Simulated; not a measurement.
## Run report: C12S, geometry relaxation (part 1 of 2)

C12S (slab, 13 atoms in the cell), computed with DFT, PBE, plane waves, PAW, PAW set soft_1, no spin polarisation.

The structure derives from a Materials Project entry. The input holds or restrains some coordinates. Forces given for the steps count only the free coordinates.

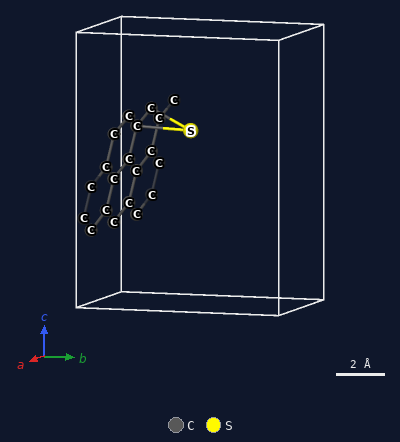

The starting structure (ball-and-stick view of the cell of the calculation, with the vacuum cut short, seen slightly off an axis; neighbours outside the cell are drawn fainter). An atom can appear more than once, as a periodic image.

The input:
```yaml
crystal:
  lattice:
    - [4.9326910638, 0.0, 0.0]
    - [-1.2331727659, 8.7858796652, 0.0]
    - [0.0, 0.0, 20.2907138818]
  atoms:
    - { symbol: C, position: [0.0197005045, 0.0788020181, 0.197134513] }
    - { symbol: C, position: [0.5197005045, 0.0788020181, 0.197134513] }
    - { symbol: C, position: [0.2746256306, 0.0985025226, 0.2311704222] }
    - { symbol: C, position: [0.7746256306, 0.0985025226, 0.2311704222] }
    - { symbol: C, position: [0.2844758829, 0.1379035317, 0.2992422405] }
    - { symbol: C, position: [0.7844758829, 0.1379035317, 0.2992422405] }
    - { symbol: C, position: [0.0392966979, 0.1571967124, 0.3324023561] }
    - { symbol: C, position: [0.5392966979, 0.1571967124, 0.3324023561] }
    - { symbol: C, position: [0.0496769462, 0.1987212371, 0.4035397332] }
    - { symbol: C, position: [0.5496769462, 0.1987212371, 0.4035397332] }
    - { symbol: C, position: [0.3040736101, 0.2163107364, 0.4332382751] }
    - { symbol: C, position: [0.8040736101, 0.2163107364, 0.4332382751] }
    - { symbol: S, position: [0.5540736101, 0.4663107364, 0.3984805298] }
basis:
  ecutwfc: 420
kpoints:
  mp_grid: { grid: [6, 3, 1] }
hamiltonian:
  xc: pbe
  pseudopotentials: { kind: paw, paw: { folder: soft_1 } }
scf:
  occupations: { method: fermi_dirac, width: 0.05 }
output:
  forces: true
  eigenvalues: true
relax:
  adjacent_minimum: "off"
  f_tol: 0.025
  max_steps: 16
  constraints:
    - { sites: [0, 1, 2, 3, 4, 5, 6, 7, 8, 9, 10, 11] }
    - { sites: [12], fix: xy }
efield:
  axis: 3
  dipole_correction: true
  ramp_width: 0.04
```

Hardware: 4 threads of Arm Neoverse V1, 24 GiB of memory available, shared host.

Launch command:
```bash
dft run input.yaml --threads 4 --pin off --max-ram 12288MiB --backend cpu --events-out ev --progress --plain --runs-dir out
```

Log:
```
Engine: dft, aarch64-unknown-linux-gnu
Pseudopotentials: kind: paw
Pseudopotential: C, paw, valence charge 4, recommended cutoff 420 eV (normal), [file]
Pseudopotential: S, paw, valence charge 6, recommended cutoff 420 eV (normal), [file]
Functional definition: PBE
  parameter kappa = 0.804
  parameter beta = 0.06672455060314922
  exchange = pbe_x(kappa = kappa, mu = beta*pi^2/3)
  correlation = pbe_c(beta = beta)
Crystal: 13 atoms, lattice volume = 879.360 Å³
Basis set: ecut = 420 eV, 17169 PW (Γ), exchange–correlation on 72×120×288 points (8 copies of the dense FFT grid, shifted against one another)
Bands: 40, of which v1, the nominal top of the filled ones, is band 27 counted from 1 (26 counted from 0)
Symmetry: 1 space group operations
Space group: P1 (ITA 1), of the structure as read, at distance tolerance 9.6e-5 Å
k-points: 10 of 18 (time reversal used)
Non-local potential: C, projectors of the file, l = 0: 2, l = 1: 2, l = 2: 1
Non-local potential: S, projectors of the file, l = 0: 2, l = 1: 2, l = 2: 1
PAW form: soft (Blöchl's): semilocal exchange-correlation on the pseudo side does not see the compensation charge
PAW one-centre angular grid: C, 110 points (default); XC on 64 Gauss nodes
PAW one-centre angular grid: S, 110 points (default); XC on 64 Gauss nodes
Initial density: superposition of atomic densities (neutral atoms: chi_scale 0, normalization atom)
Initial wavefunctions: pseudopotential atomic-orbital guess
Functional: x = pbe(κ = 0.804, μ = 0.2195149727645171), c = pbe(β = 0.06672455060314922)
SCF iter   1: F=—  HF=-3907.930668 eV  |F-HF|=—  |Δ(HF+E_count)|=         —  Δρ=6.18e-2  dr2=8.48e1  ethr=3.10e-3  p=0.000 e·Å  D=5.66e-8 V/Å  ΔV_dip=-0.00 eV  dr2_dipole=2.61e0  V_vac-E_F(+/−)=7.98/7.98 eV  ⟨swp⟩=11.1  Hψ=2474  notcnv=0  defer=16
efield: sawtooth ramp at fractional position 0.7952 (placed from the atoms, in the widest stretch of the axis that holds none; the zero of the levels goes with the place), width 0.0400; the density the first Hamiltonian is built on has a dipole p = 0.000 e·Å; the dipole correction subtracts the counter field D = 5.66e-8 V/Å, which shifts the + side's vacuum level by -0.00 eV against the − side's; the planar-averaged density in the ramp window peaks in size at 2.4e-7 e/Å³
preconditioner: auto → Resta (q_TF=auto, 1.714 Å⁻¹)  ε∞=1.5  [insulator: Δε(μ)=0.546 eV  Ē_g=12.276 eV  σ=0.050 eV  W_gap=0.99  n_scr=84 (ndim 8)  ℏωp=8.8 eV  f_vac=0.743  D(μ)=0.11/eV (n_scr^D=0)  ε∞_Penn≈1.5  vacuum switching on, ρ_ref=1.1e-2 e/Å³]
SCF iter   2: F=—  HF=-3963.747580 eV  |F-HF|=—  |Δ(HF+E_count)|=    5.58e1  Δρ=8.48e-2  dr2=5.27e2  ethr=3.10e-3  p=2.236 e·Å  D=4.60e-1 V/Å  ΔV_dip=-9.33 eV  dr2_dipole=1.11e2  V_vac-E_F(+/−)=1.74/11.07 eV  ⟨swp⟩=20.5  Hψ=4406  notcnv=0  defer=53  recentre
preconditioner: auto → LDOS  [metal: Δε(μ)=0.097 eV  Ē_g=11.125 eV  σ=0.050 eV  W_gap=0.43  n_scr=84 (ndim 8)  ℏωp=8.9 eV  f_vac=0.757  D(μ)=4.52/eV (n_scr^D=16)  β→1.0]
SCF iter   3: F=—  HF=-3901.662945 eV  |F-HF|=—  |Δ(HF+E_count)|=    6.21e1  Δρ=4.23e-2  dr2=4.07e1  ethr=3.10e-3  p=0.045 e·Å  D=9.31e-3 V/Å  ΔV_dip=-0.19 eV  dr2_dipole=4.65e0  V_vac-E_F(+/−)=7.21/7.40 eV  ⟨swp⟩=12.6  Hψ=2711  notcnv=0  defer=28
SCF iter   4: F=—  HF=-3901.076698 eV  |F-HF|=—  |Δ(HF+E_count)|=   5.86e-1  Δρ=3.85e-2  dr2=5.87e1  ethr=3.10e-3  p=0.297 e·Å  D=6.11e-2 V/Å  ΔV_dip=-1.24 eV  dr2_dipole=1.25e1  V_vac-E_F(+/−)=6.43/7.66 eV  ⟨swp⟩=7.6  Hψ=992  notcnv=0  defer=31
SCF iter   5: F=—  HF=-3901.935141 eV  |F-HF|=—  |Δ(HF+E_count)|=   8.58e-1  Δρ=4.21e-2  dr2=4.72e1  ethr=3.10e-3  p=-0.057 e·Å  D=-1.18e-2 V/Å  ΔV_dip=0.24 eV  dr2_dipole=2.90e0  V_vac-E_F(+/−)=5.76/5.52 eV  ⟨swp⟩=10.6  Hψ=1621  notcnv=0  defer=28
SCF iter   6: F=—  HF=-3901.021654 eV  |F-HF|=—  |Δ(HF+E_count)|=   9.13e-1  Δρ=3.63e-2  dr2=3.91e1  ethr=3.10e-3  p=-0.080 e·Å  D=-1.64e-2 V/Å  ΔV_dip=0.33 eV  dr2_dipole=3.21e0  V_vac-E_F(+/−)=5.76/5.42 eV  ⟨swp⟩=4.2  Hψ=687  notcnv=0  defer=27
SCF iter   7: F=—  HF=-3899.259186 eV  |F-HF|=—  |Δ(HF+E_count)|=    1.76e0  Δρ=2.39e-2  dr2=1.87e1  ethr=3.10e-3  p=-0.057 e·Å  D=-1.18e-2 V/Å  ΔV_dip=0.24 eV  dr2_dipole=3.56e0  V_vac-E_F(+/−)=6.07/5.83 eV  ⟨swp⟩=5.2  Hψ=694  notcnv=0  defer=27
SCF iter   8: F=—  HF=-3898.296336 eV  |F-HF|=—  |Δ(HF+E_count)|=   9.63e-1  Δρ=1.49e-2  dr2=8.40e0  ethr=3.10e-3  p=0.011 e·Å  D=2.35e-3 V/Å  ΔV_dip=-0.05 eV  dr2_dipole=1.58e0  V_vac-E_F(+/−)=6.23/6.27 eV  ⟨swp⟩=4.6  Hψ=649  notcnv=0  defer=32
SCF iter   9: F=—  HF=-3898.493422 eV  |F-HF|=—  |Δ(HF+E_count)|=   1.97e-1  Δρ=2.29e-2  dr2=2.25e1  ethr=3.10e-3  p=0.122 e·Å  D=2.52e-2 V/Å  ΔV_dip=-0.51 eV  dr2_dipole=5.21e0  V_vac-E_F(+/−)=6.17/6.68 eV  ⟨swp⟩=7.7  Hψ=677  notcnv=0  defer=25  recentre
SCF iter  10: F=—  HF=-3898.125474 eV  |F-HF|=—  |Δ(HF+E_count)|=   3.68e-1  Δρ=9.79e-3  dr2=4.00e0  ethr=3.10e-3  p=0.011 e·Å  D=2.17e-3 V/Å  ΔV_dip=-0.04 eV  dr2_dipole=8.52e-1  V_vac-E_F(+/−)=6.31/6.35 eV  ⟨swp⟩=4.9  Hψ=580  notcnv=0  defer=26
SCF iter  11: F=—  HF=-3898.053646 eV  |F-HF|=—  |Δ(HF+E_count)|=   7.18e-2  Δρ=4.58e-3  dr2=8.20e-1  ethr=3.10e-3  p=0.024 e·Å  D=4.95e-3 V/Å  ΔV_dip=-0.10 eV  dr2_dipole=1.81e-1  V_vac-E_F(+/−)=6.29/6.39 eV  ⟨swp⟩=1.8  Hψ=427  notcnv=0  defer=20
SCF iter  12: F=—  HF=-3898.053384 eV  |F-HF|=—  |Δ(HF+E_count)|=   2.62e-4  Δρ=4.86e-3  dr2=1.08e0  ethr=1.52e-3  p=0.035 e·Å  D=7.16e-3 V/Å  ΔV_dip=-0.15 eV  dr2_dipole=2.60e-1  V_vac-E_F(+/−)=6.27/6.41 eV  ⟨swp⟩=3.7  Hψ=433  notcnv=0  defer=21
SCF iter  13: F=—  HF=-3898.040037 eV  |F-HF|=—  |Δ(HF+E_count)|=   1.33e-2  Δρ=2.22e-3  dr2=2.31e-1  ethr=1.52e-3  p=0.027 e·Å  D=5.63e-3 V/Å  ΔV_dip=-0.11 eV  dr2_dipole=5.79e-2  V_vac-E_F(+/−)=6.27/6.39 eV  ⟨swp⟩=1.3  Hψ=434  notcnv=0  defer=20
SCF iter  14: F=—  HF=-3898.037203 eV  |F-HF|=—  |Δ(HF+E_count)|=   2.83e-3  Δρ=1.20e-3  dr2=6.30e-2  ethr=4.28e-4  p=0.019 e·Å  D=4.00e-3 V/Å  ΔV_dip=-0.08 eV  dr2_dipole=1.55e-2  V_vac-E_F(+/−)=6.27/6.35 eV  ⟨swp⟩=3.8  Hψ=425  notcnv=0  defer=21
SCF iter  15: F=—  HF=-3898.036261 eV  |F-HF|=—  |Δ(HF+E_count)|=   9.42e-4  Δρ=1.81e-4  dr2=7.62e-4  ethr=1.17e-4  p=0.014 e·Å  D=2.83e-3 V/Å  ΔV_dip=-0.06 eV  dr2_dipole=3.44e-5  V_vac-E_F(+/−)=6.28/6.33 eV  ⟨swp⟩=3.6  Hψ=426  notcnv=0  defer=23
SCF iter  16: F=—  HF=-3898.036280 eV  |F-HF|=—  |Δ(HF+E_count)|=   1.89e-5  Δρ=7.31e-5  dr2=1.23e-4  ethr=1.41e-6  p=0.014 e·Å  D=2.91e-3 V/Å  ΔV_dip=-0.06 eV  dr2_dipole=2.34e-5  V_vac-E_F(+/−)=6.27/6.33 eV  ⟨swp⟩=2.6  Hψ=575  notcnv=0  defer=21
SCF iter  17: F=—  HF=-3898.036285 eV  |F-HF|=—  |Δ(HF+E_count)|=   5.00e-6  Δρ=3.59e-5  dr2=3.65e-5  ethr=2.29e-7  p=0.014 e·Å  D=2.79e-3 V/Å  ΔV_dip=-0.06 eV  dr2_dipole=6.74e-6  V_vac-E_F(+/−)=6.27/6.33 eV  ⟨swp⟩=2.7  Hψ=467  notcnv=0  defer=21
SCF iter  18: F=-3898.036287 eV  HF=-3898.036290 eV  |F-HF|=2.29e-6  |Δ(HF+E_count)|=   4.67e-6  Δρ=1.27e-5  dr2=3.74e-6  ethr=2.89e-8  p=0.013 e·Å  D=2.73e-3 V/Å  ΔV_dip=-0.06 eV  dr2_dipole=5.03e-7  V_vac-E_F(+/−)=6.27/6.33 eV  ⟨swp⟩=29.1  Hψ=3119  notcnv=0
SCF 1 converged in 18 iterations: F = -3898.036287 eV  dr2 = 3.74e-6
  greatest PAW one-centre occupation: 0.881 electrons in one spin orbital (limit 2), on the S atom at site 12 (counted from 0), in its partial waves of l = 0
relax step   1: F+E_penalty+E_count = -3898.03628724 eV  Δ(F+E_penalty+E_count) = +0.000e0 eV  max|allowed force component| = 1.183e0 eV/Å  Δτ_max = 0.0000 Å  (18 SCF iters, dr2 threshold 1.56e-5 eV, accepted)
Initial density: handed on by an earlier stage of this run
Initial wavefunctions: those handed on with the density
iter 1 solved again at ethr=7.96e-4 eV; its pass at ethr=3.10e-3 eV (dr2=4.30e-1 eV) is discarded
SCF iter   1: F=—  HF=-3898.287188 eV  |F-HF|=—  |Δ(HF+E_count)|=         —  Δρ=4.25e-3  dr2=4.02e-1  ethr=7.96e-4  p=0.013 e·Å  D=2.73e-3 V/Å  ΔV_dip=-0.06 eV  dr2_dipole=6.38e-2  V_vac-E_F(+/−)=6.24/6.30 eV  ⟨swp⟩=1.0  Hψ=1336  notcnv=0  defer=51
efield: sawtooth ramp at fractional position 0.7952 (handed on by an earlier solve), width 0.0400; the density the first Hamiltonian is built on has a dipole p = 0.013 e·Å; the dipole correction subtracts the counter field D = 2.73e-3 V/Å, which shifts the + side's vacuum level by -0.06 eV against the − side's; the planar-averaged density in the ramp window peaks in size at 3.7e-7 e/Å³
preconditioner: auto → LDOS  [metal: Δε(μ)=0.050 eV  Ē_g=11.815 eV  σ=0.050 eV  W_gap=0.24  n_scr=84 (ndim 8)  ℏωp=9.2 eV  f_vac=0.761  D(μ)=16.39/eV (n_scr^D=98)  β→1.0]
SCF iter   2: F=—  HF=-3898.269812 eV  |F-HF|=—  |Δ(HF+E_count)|=   1.74e-2  Δρ=1.56e-3  dr2=2.52e-2  ethr=7.45e-4  p=0.018 e·Å  D=3.75e-3 V/Å  ΔV_dip=-0.08 eV  dr2_dipole=5.70e-4  V_vac-E_F(+/−)=6.24/6.31 eV  ⟨swp⟩=2.9  Hψ=468  notcnv=0  defer=51
SCF iter   3: F=—  HF=-3898.267932 eV  |F-HF|=—  |Δ(HF+E_count)|=   1.88e-3  Δρ=9.65e-4  dr2=2.11e-2  ethr=4.68e-5  p=0.014 e·Å  D=2.92e-3 V/Å  ΔV_dip=-0.06 eV  dr2_dipole=8.88e-4  V_vac-E_F(+/−)=6.25/6.30 eV  ⟨swp⟩=2.9  Hψ=634  notcnv=0  defer=51
SCF iter   4: F=—  HF=-3898.266361 eV  |F-HF|=—  |Δ(HF+E_count)|=   1.57e-3  Δρ=3.05e-4  dr2=2.15e-3  ethr=3.90e-5  p=0.014 e·Å  D=2.90e-3 V/Å  ΔV_dip=-0.06 eV  dr2_dipole=1.75e-4  V_vac-E_F(+/−)=6.25/6.31 eV  ⟨swp⟩=2.0  Hψ=457  notcnv=0  defer=51
SCF iter   5: F=—  HF=-3898.266451 eV  |F-HF|=—  |Δ(HF+E_count)|=   8.97e-5  Δρ=1.55e-4  dr2=6.46e-4  ethr=3.97e-6  p=0.013 e·Å  D=2.76e-3 V/Å  ΔV_dip=-0.06 eV  dr2_dipole=4.14e-6  V_vac-E_F(+/−)=6.25/6.30 eV  ⟨swp⟩=1.4  Hψ=374  notcnv=0  defer=52
SCF iter   6: F=—  HF=-3898.266409 eV  |F-HF|=—  |Δ(HF+E_count)|=   4.13e-5  Δρ=7.10e-5  dr2=1.27e-4  ethr=1.20e-6  p=0.013 e·Å  D=2.60e-3 V/Å  ΔV_dip=-0.05 eV  dr2_dipole=3.20e-7  V_vac-E_F(+/−)=6.25/6.30 eV  ⟨swp⟩=1.0  Hψ=348  notcnv=0  defer=52
SCF iter   7: F=-3898.266392 eV  HF=-3898.266420 eV  |F-HF|=2.82e-5  |Δ(HF+E_count)|=   1.08e-5  Δρ=4.64e-5  dr2=4.33e-5  ethr=1.62e-7  p=0.012 e·Å  D=2.56e-3 V/Å  ΔV_dip=-0.05 eV  dr2_dipole=3.47e-6  V_vac-E_F(+/−)=6.25/6.30 eV  ⟨swp⟩=16.6  Hψ=2435  notcnv=0
SCF 2 converged in 7 iterations: F = -3898.266392 eV  dr2 = 4.33e-5
[... from here on the iterations of each SCF are left out, up to the last one ...]
relax step   2: F+E_penalty+E_count = -3898.26639207 eV  Δ(F+E_penalty+E_count) = -2.301e-1 eV  max|allowed force component| = 1.172e0 eV/Å  Δτ_max = 0.1950 Å  (7 SCF iters, dr2 threshold 8.74e-5 eV, accepted)
efield: sawtooth ramp at fractional position 0.7952 (handed on by an earlier solve), width 0.0400; the density the first Hamiltonian is built on has a dipole p = 0.012 e·Å; the dipole correction subtracts the counter field D = 2.56e-3 V/Å, which shifts the + side's vacuum level by -0.05 eV against the − side's; the planar-averaged density in the ramp window peaks in size at 5.0e-7 e/Å³
preconditioner: auto → LDOS  [metal: Δε(μ)=0.034 eV  Ē_g=11.819 eV  σ=0.050 eV  W_gap=0.17  n_scr=84 (ndim 8)  ℏωp=9.2 eV  f_vac=0.761  D(μ)=16.26/eV (n_scr^D=98)  β→1.0]
SCF 3 converged in 6 iterations: F = -3898.488322 eV  dr2 = 8.00e-5
relax step   3: F+E_penalty+E_count = -3898.48832243 eV  Δ(F+E_penalty+E_count) = -2.219e-1 eV  max|allowed force component| = 1.116e0 eV/Å  Δτ_max = 0.1934 Å  (6 SCF iters, dr2 threshold 8.58e-5 eV, accepted)
efield: sawtooth ramp at fractional position 0.7952 (handed on by an earlier solve), width 0.0400; the density the first Hamiltonian is built on has a dipole p = 0.010 e·Å; the dipole correction subtracts the counter field D = 2.02e-3 V/Å, which shifts the + side's vacuum level by -0.04 eV against the − side's; the planar-averaged density in the ramp window peaks in size at 5.2e-7 e/Å³
preconditioner: auto → LDOS  [metal: Δε(μ)=0.033 eV  Ē_g=11.818 eV  σ=0.050 eV  W_gap=0.16  n_scr=84 (ndim 8)  ℏωp=9.2 eV  f_vac=0.761  D(μ)=15.96/eV (n_scr^D=90)  β→1.0]
SCF 4 converged in 6 iterations: F = -3898.695603 eV  dr2 = 4.43e-5
relax step   4: F+E_penalty+E_count = -3898.69560313 eV  Δ(F+E_penalty+E_count) = -2.073e-1 eV  max|allowed force component| = 9.996e-1 eV/Å  Δτ_max = 0.1950 Å  (6 SCF iters, dr2 threshold 1.00e-4 eV, accepted)
efield: sawtooth ramp at fractional position 0.7952 (handed on by an earlier solve), width 0.0400; the density the first Hamiltonian is built on has a dipole p = 0.003 e·Å; the dipole correction subtracts the counter field D = 6.46e-4 V/Å, which shifts the + side's vacuum level by -0.01 eV against the − side's; the planar-averaged density in the ramp window peaks in size at 3.7e-7 e/Å³
preconditioner: auto → LDOS  [metal: Δε(μ)=0.015 eV  Ē_g=11.812 eV  σ=0.050 eV  W_gap=0.07  n_scr=84 (ndim 8)  ℏωp=9.2 eV  f_vac=0.761  D(μ)=15.78/eV (n_scr^D=90)  β→1.0]
SCF 5 converged in 6 iterations: F = -3898.878029 eV  dr2 = 8.47e-5
relax step   5: F+E_penalty+E_count = -3898.87802851 eV  Δ(F+E_penalty+E_count) = -1.824e-1 eV  max|allowed force component| = 8.155e-1 eV/Å  Δτ_max = 0.2000 Å  (6 SCF iters, dr2 threshold 1.00e-4 eV, accepted)
efield: sawtooth ramp at fractional position 0.7952 (handed on by an earlier solve), width 0.0400; the density the first Hamiltonian is built on has a dipole p = -0.007 e·Å; the dipole correction subtracts the counter field D = -1.51e-3 V/Å, which shifts the + side's vacuum level by +0.03 eV against the − side's; the planar-averaged density in the ramp window peaks in size at 4.2e-7 e/Å³
preconditioner: auto → LDOS  [metal: Δε(μ)=0.055 eV  Ē_g=11.810 eV  σ=0.050 eV  W_gap=0.27  n_scr=84 (ndim 8)  ℏωp=9.2 eV  f_vac=0.760  D(μ)=15.66/eV (n_scr^D=90)  β→1.0]
SCF 6 converged in 7 iterations: F = -3899.017415 eV  dr2 = 1.18e-5
relax step   6: F+E_penalty+E_count = -3899.01741523 eV  Δ(F+E_penalty+E_count) = -1.394e-1 eV  max|allowed force component| = 5.698e-1 eV/Å  Δτ_max = 0.2000 Å  (7 SCF iters, dr2 threshold 1.00e-4 eV, accepted)
efield: sawtooth ramp at fractional position 0.7952 (handed on by an earlier solve), width 0.0400; the density the first Hamiltonian is built on has a dipole p = -0.021 e·Å; the dipole correction subtracts the counter field D = -4.28e-3 V/Å, which shifts the + side's vacuum level by +0.09 eV against the − side's; the planar-averaged density in the ramp window peaks in size at 3.8e-7 e/Å³
preconditioner: auto → LDOS  [metal: Δε(μ)=0.064 eV  Ē_g=11.797 eV  σ=0.050 eV  W_gap=0.31  n_scr=84 (ndim 8)  ℏωp=9.2 eV  f_vac=0.759  D(μ)=15.38/eV (n_scr^D=84)  β→1.0]
SCF 7 converged in 7 iterations: F = -3899.102397 eV  dr2 = 1.03e-5
relax step   7: F+E_penalty+E_count = -3899.10239708 eV  Δ(F+E_penalty+E_count) = -8.498e-2 eV  max|allowed force component| = 2.717e-1 eV/Å  Δτ_max = 0.2000 Å  (7 SCF iters, dr2 threshold 1.00e-4 eV, accepted)
efield: sawtooth ramp at fractional position 0.7952 (handed on by an earlier solve), width 0.0400; the density the first Hamiltonian is built on has a dipole p = -0.035 e·Å; the dipole correction subtracts the counter field D = -7.12e-3 V/Å, which shifts the + side's vacuum level by +0.14 eV against the − side's; the planar-averaged density in the ramp window peaks in size at 3.9e-7 e/Å³
preconditioner: auto → LDOS  [metal: Δε(μ)=0.049 eV  Ē_g=11.781 eV  σ=0.050 eV  W_gap=0.23  n_scr=84 (ndim 8)  ℏωp=9.2 eV  f_vac=0.758  D(μ)=15.27/eV (n_scr^D=84)  β→1.0]
SCF 8 converged in 7 iterations: F = -3899.124533 eV  dr2 = 1.49e-6
relax step   8: F+E_penalty+E_count = -3899.12453307 eV  Δ(F+E_penalty+E_count) = -2.214e-2 eV  max|allowed force component| = 9.468e-3 eV/Å  Δτ_max = 0.1662 Å  (7 SCF iters, dr2 threshold 1.68e-5 eV, accepted)
iter 1 solved again at ethr=2.78e-9 eV; its pass at ethr=3.10e-3 eV (dr2=1.50e-6 eV) is discarded
SCF iter   1: F=—  HF=-3899.124464 eV  |F-HF|=—  |Δ(HF+E_count)|=         —  Δρ=1.42e-5  dr2=1.50e-6  ethr=2.78e-9  p=-0.046 e·Å  D=-9.41e-3 V/Å  ΔV_dip=0.19 eV  dr2_dipole=9.56e-9  V_vac-E_F(+/−)=6.38/6.19 eV  ⟨swp⟩=1.0  Hψ=1040  notcnv=0
efield: sawtooth ramp at fractional position 0.7952 (handed on by an earlier solve), width 0.0400; the density the first Hamiltonian is built on has a dipole p = -0.046 e·Å; the dipole correction subtracts the counter field D = -9.41e-3 V/Å, which shifts the + side's vacuum level by +0.19 eV against the − side's; the planar-averaged density in the ramp window peaks in size at 3.7e-7 e/Å³
preconditioner: auto → LDOS  [metal: Δε(μ)=0.056 eV  Ē_g=11.778 eV  σ=0.050 eV  W_gap=0.27  n_scr=84 (ndim 8)  ℏωp=9.2 eV  f_vac=0.758  D(μ)=16.02/eV (n_scr^D=98)  β→1.0]
SCF iter   2: F=—  HF=-3899.124533 eV  |F-HF|=—  |Δ(HF+E_count)|=   6.97e-5  Δρ=1.16e-5  dr2=2.16e-6  ethr=2.78e-9  p=-0.046 e·Å  D=-9.42e-3 V/Å  ΔV_dip=0.19 eV  dr2_dipole=1.17e-7  V_vac-E_F(+/−)=6.38/6.19 eV  ⟨swp⟩=2.0  Hψ=623  notcnv=0
SCF iter   3: F=—  HF=-3899.124533 eV  |F-HF|=—  |Δ(HF+E_count)|=   1.23e-7  Δρ=4.43e-6  dr2=3.25e-7  ethr=2.78e-9  p=-0.046 e·Å  D=-9.43e-3 V/Å  ΔV_dip=0.19 eV  dr2_dipole=2.81e-8  V_vac-E_F(+/−)=6.38/6.19 eV  ⟨swp⟩=2.0  Hψ=599  notcnv=0
SCF iter   4: F=—  HF=-3899.124534 eV  |F-HF|=—  |Δ(HF+E_count)|=   3.64e-7  Δρ=3.44e-6  dr2=2.27e-7  ethr=6.02e-10  p=-0.046 e·Å  D=-9.43e-3 V/Å  ΔV_dip=0.19 eV  dr2_dipole=5.23e-9  V_vac-E_F(+/−)=6.38/6.19 eV  ⟨swp⟩=1.0  Hψ=348  notcnv=0
iter 5 did not close the SCF: its close was put off until two iterations running show no level that it waits for move by more than its bar (scf_convergence_deferred on its scf_iter line)
SCF iter   5: F=-3899.124534 eV  HF=-3899.124534 eV  |F-HF|=3.39e-8  |Δ(HF+E_count)|=   6.52e-8  Δρ=8.91e-7  dr2=1.33e-8  ethr=1.85e-10  p=-0.046 e·Å  D=-9.44e-3 V/Å  ΔV_dip=0.19 eV  dr2_dipole=1.19e-9  V_vac-E_F(+/−)=6.38/6.19 eV  ⟨swp⟩=10.7  Hψ=1737  notcnv=0
iter 6 did not close the SCF: its close was put off until two iterations running show no level that it waits for move by more than its bar (scf_convergence_deferred on its scf_iter line)
SCF iter   6: F=-3899.124534 eV  HF=-3899.124534 eV  |F-HF|=2.21e-8  |Δ(HF+E_count)|=   1.99e-8  Δρ=5.04e-7  dr2=3.93e-9  ethr=2.47e-11  p=-0.046 e·Å  D=-9.44e-3 V/Å  ΔV_dip=0.19 eV  dr2_dipole=1.97e-10  V_vac-E_F(+/−)=6.38/6.19 eV  ⟨swp⟩=5.5  Hψ=1228  notcnv=0
SCF iter   7: F=-3899.124534 eV  HF=-3899.124534 eV  |F-HF|=9.85e-9  |Δ(HF+E_count)|=   1.39e-8  Δρ=3.07e-7  dr2=1.57e-9  ethr=7.27e-12  p=-0.046 e·Å  D=-9.44e-3 V/Å  ΔV_dip=0.19 eV  dr2_dipole=4.32e-11  V_vac-E_F(+/−)=6.38/6.19 eV  ⟨swp⟩=5.2  Hψ=1139  notcnv=0
SCF 9 converged in 7 iterations: F = -3899.124534 eV  dr2 = 1.57e-9
relax step   9: F+E_penalty+E_count = -3899.12453373 eV  Δ(F+E_penalty+E_count) = -6.549e-7 eV  max|allowed force component| = 9.377e-3 eV/Å  Δτ_max = 0.0000 Å  (7 SCF iters, accepted)
```

The run behind this (13 atoms in its input) needed 1.7 min of wall time on 4 threads of Arm Neoverse V1. The machine was shared, and the program was a development build.
